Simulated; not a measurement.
# Magnons of CaMn₂P₂

CaMn₂P₂, trigonal, space group P3̄m1 (No. 164), a = 3.795 Å and c = 6.782 Å. Magnons computed with PBE, from exchange couplings between the atomic moments.

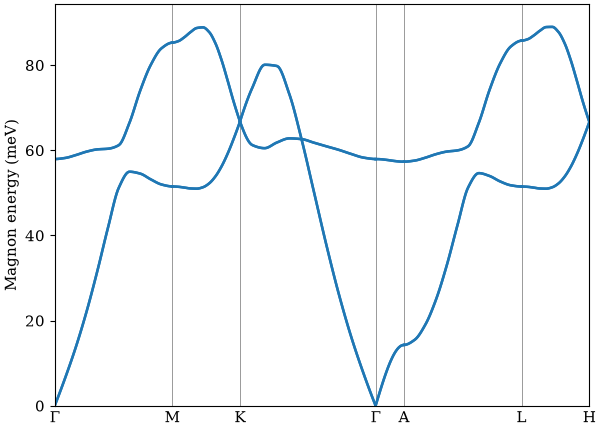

The order computed is antiferromagnetic, with moments of 1.88 μB on Mn. Of the magnetic orders that were compared for this material it has the lowest energy; the real crystal may still order differently. Four branches, one for each magnetic atom of the cell and coinciding in pairs, reach up to 89.0 meV, between L and H, about 45 % of the way from L. From Γ towards M the energy starts out roughly in proportion to the wavevector, as it should in an antiferromagnet. The path runs in the Brillouin zone of the magnetic cell, which is smaller than that of the crystal. The calculation is adiabatic: no gap from magnetic anisotropy, and no damping, which in a metal can wash out the upper branches.

The run (SCF, exchange couplings and bands, from a saved state, PBE, spin-polarised, CaMn2P2, 10 atoms, k-mesh 10×10×3, cutoff 420 eV) took 40 min on 4 threads of Arm Neoverse V1, shared host. The earlier runs whose files it reads are not counted.
